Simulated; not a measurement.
# Ta: Eliashberg function

Ta, cubic, space group Im3̄m (No. 229), with a = 3.316 Å. Computed with PBE: phonons by linear response on 6 × 6 × 6 wavevectors and couplings interpolated to a 24 × 24 × 24 mesh, at the computed lattice constants.

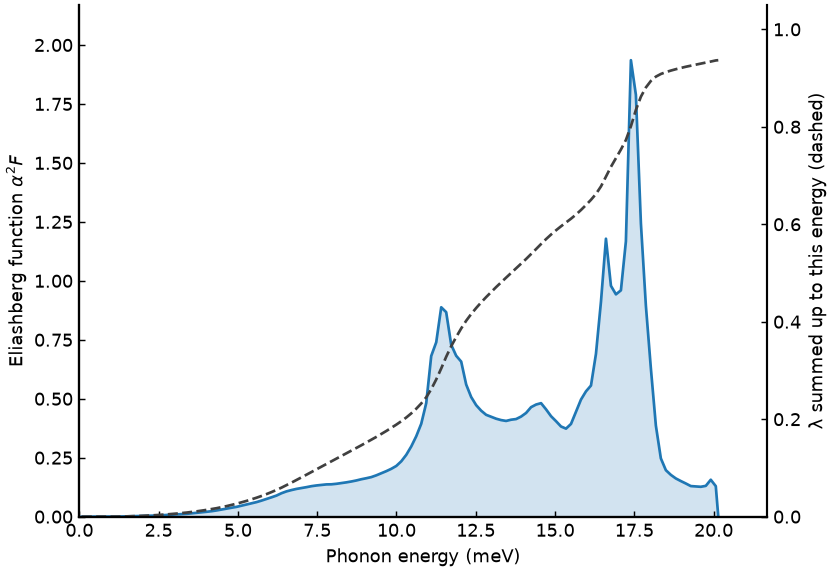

α²F counts the phonons at each energy, weighted by how strongly they scatter electrons at the Fermi level; λ is twice the integral of α²F(ω)/ω. The dashed line ends at λ = 0.94. Phonons under 13.1 meV supply half of it. The logarithmic mean of the phonon energies, weighted by the coupling, is 12.3 meV. With μ* = 0.1 for the Coulomb repulsion the Allen–Dynes formula turns these numbers into a superconducting transition near 9.4 K, an estimate that depends strongly on λ and μ*. The measured transition lies at 4.47 K. The density of states at the Fermi level is 0.65 per eV, spin and cell. Halving the mesh of the coupling within this run changes λ by 5 %, so it is settled no better than that.

Spin–orbit coupling is left out; with Ta in the crystal it can change these values noticeably.

The run (DFPT phonons and electron-phonon coupling, PBE, Ta, 1 atom, k-mesh 18×18×18, cutoff 420 eV, q-mesh 6×6×6, dense mesh 24×24×24) took 11 min on 4 threads of Arm Neoverse V2, shared host.
